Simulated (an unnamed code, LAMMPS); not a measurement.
# Amorphous ZrO2 at 4.47 g/cm^3 (84 atoms): relaxation and levels of theory

Which bonds does the relaxation leave, and how do the Kohn-Sham gap, forces and pressure change with k-mesh and functional?

Calculated with the unnamed code: Kohn-Sham DFT, PBE, PAW (set soft_2), plane waves; cutoff 420 eV, Γ point, fermi-dirac smearing of 0.025 eV.

**The cell**

Density at the start: 4.47 g/cm³. The cell holds 84 atoms: 28 Zr and 56 O. Cell: a = 10.861 Å, b = 10.861 Å, c = 10.861 Å, α = 90.0°, β = 90.0°, γ = 90.0°. 84 atoms (28 Zr, 56 O) placed at random at 4.47 g/cm³, melted at 5000 K for 10 ps at fixed volume with the Morse and Coulomb pair potential with partial charges (Pedone, Malavasi, Menziani, Cormack and Segre, J. Phys. Chem. B 110, 11780 (2006)). Quenched from 5000 K to 300 K at 50 K/ps and fixed volume, held 5 ps, then minimised at fixed cell.

The atoms were relaxed with PBE. The walk converged after 16 steps, with a largest force component of 0.0156 eV/Å; it began at an r.m.s. force component of 0.51 eV/Å. The energy fell by 39.5 meV an atom.

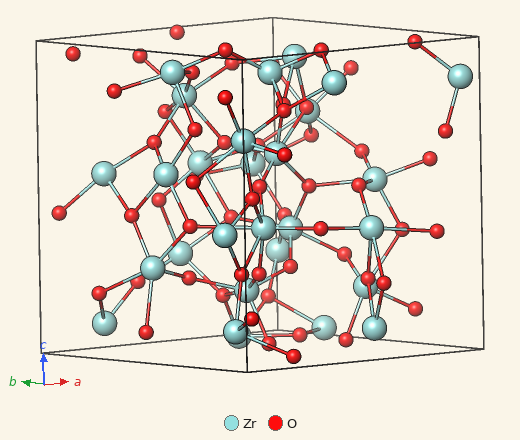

The relaxed cell. Bonds to atoms that aren't drawn are left out. Some periodic images of atoms are drawn too.

The input of the reference single point:

```yaml
crystal:
  lattice:
    - [10.8609, 0.0, 0.0]
    - [0.0, 10.8609, 0.0]
    - [0.0, 0.0, 10.8609]
  atoms:
    - { symbol: Zr, position: [0.06568, 0.17372, 0.42291] }
    - { symbol: Zr, position: [0.83956, 0.38479, 0.18985] }
    - { symbol: Zr, position: [0.57579, 0.50386, 0.62726] }
    - { symbol: Zr, position: [0.55134, 0.84719, 0.57751] }
    [... 78 atom lines left out ...]
    - { symbol: O, position: [0.17122, 0.4316, 0.73789] }
    - { symbol: O, position: [0.06905, 0.79279, 0.19934] }
kpoints:
  mp_grid: { grid: [1, 1, 1] }
hamiltonian:
  xc: pbe
scf:
  occupations: { method: fermi_dirac, width: 0.025 }
output:
  forces: true
  stress: true
  populations: true
  dos:
    method: { smearing: { sigma: 0.08 } }
    de: 0.05
    projected: { site_lists: { O: [O], Zr: [Zr] } }
  eigenvalues: true
  write_density: true
  write_potential: true
  volumetric_format: npy
```

**Bonds after relaxation**

Bonds by pair of elements; cutoffs follow the first minimum of g(r), held within bounds set by covalent radii, and pairs that aren't listed don't count as bonded:

```csv
pair A-B,cutoff (Å),bonds,mean length (Å),spread (Å),shortest (Å),B about A,A about B
O-Zr,2.88,159,2.15,0.166,1.92,2.84,5.68
```

How many atoms have how many bonded neighbours:

```csv
element,mean,2,3,4,5,6,7
O,2.84,13,39,4,0,0,0
Zr,5.68,0,0,0,11,15,2
```

**Levels of theory**

Single points at the relaxed geometry:

| functional | k-mesh | Kohn-Sham gap (eV) | pressure (GPa) | r.m.s. force component (eV/Å) | SCF cycles | time |
| --- | --- | --- | --- | --- | --- | --- |
| PBE | 1×1×1 | 3.741 | -5.79 | 0.005 | 9 | 13 s |
| PBE | 2×2×2 | 3.706 | -5.80 | 0.014 | 9 | 2.2 min |
| HSE06 | 1×1×1 | 5.258 | -10.31 | 0.124 | 20 | 4 min |
| r2SCAN | 1×1×1 | 4.197 | -8.66 | 0.040 | 11 | 34 s |
| PBEsol | 1×1×1 | 3.693 | -10.16 | 0.071 | 11 | 14 s |

The gap is that between the highest filled and lowest empty Kohn-Sham level on the run's k-points. Cutoffs: 420 eV for PBE, HSE06 and PBEsol; 500 eV for r2SCAN. Times come from shared hosts and are rough.

**Findings**

By these cutoffs 70 % of O atoms have 3 and 54 % of Zr atoms have 6 neighbours. The Kohn-Sham gap is 3.74 eV with PBE on the 1×1×1 mesh and 3.71 eV on 2×2×2. On the 1×1×1 mesh HSE06 changes the gap by +1.52 eV against PBE. Carrying that shift over to the 2×2×2 mesh gives 3.71 + 1.52 = 5.22 eV, an estimate that takes the shift to be alike at all k-points. On the reference's mesh the gap changes with r2SCAN by +0.46 eV and PBEsol by -0.05 eV. Against the reference the pressure changes with HSE06 by -4.5 GPa, r2SCAN by -2.9 GPa and PBEsol by -4.4 GPa; a negative change means a smaller volume than PBE would take. The denser mesh moves the energy by -0.8 meV/atom and the pressure by -0.01 GPa.

Limits: All single points share the geometry relaxed with PBE. The density was set when the cell was made, as one point of a scan, and needn't be that of the real material. One sample; tail or defect levels can set the gap of a disordered cell. The quench rate of 50 K/ps is many orders above laboratory rates, so the cell is likely richer in defects and strain than a real sample. The network of bonds at the start is that of the classical potential that made the cell, and needn't be the one that DFT or experiment would give. In some runs the program notes that it cut back its work space to fit the memory limit, the exchange threshold is loose for the stress and the SCF threshold is loose for the stress.

Measured cost of this study's runs, whether or not they are used above (ZrO2, 84 atoms), on shared hosts:

| program | run | level | k-mesh | cutoff | hardware | wall time |
| --- | --- | --- | --- | --- | --- | --- |
| unnamed code | SCF | PBE | 1×1×1 | 420 eV | 4 threads of Intel Xeon at 2.60GHz (Ice Lake) | 9.6 s |
| unnamed code | relaxation of atoms | PBE | 1×1×1 | 420 eV | 4 threads of Intel Xeon at 2.60GHz (Ice Lake) | 1.8 min |
| unnamed code | SCF and DOS | PBE | 1×1×1 | 420 eV | 4 threads of Intel Xeon at 2.60GHz (Ice Lake) | 13 s |
| unnamed code | SCF and DOS | PBE | 2×2×2 | 420 eV | 4 threads of Intel Xeon at 2.60GHz (Ice Lake) | 2.2 min |
| unnamed code | SCF and DOS | HSE06 | 1×1×1 | 420 eV | 4 threads of Intel Xeon at 2.60GHz (Ice Lake) | 4 min |
| unnamed code | SCF and DOS | r2SCAN | 1×1×1 | 500 eV | 4 threads of Intel Xeon at 2.60GHz (Ice Lake) | 34 s |
| unnamed code | SCF and DOS | PBEsol | 1×1×1 | 420 eV | 4 threads of Intel Xeon at 2.60GHz (Ice Lake) | 14 s |

[Logs are printed without paths, hosts, clocks, repeated set-up lines and the standing remarks that a program may print on its own settings, such as how far it seeks lower states.]

[Hosts, paths, dates, database ids (printed as entryN), source tags and the programs' standing remarks are cut or masked in the printed files.]
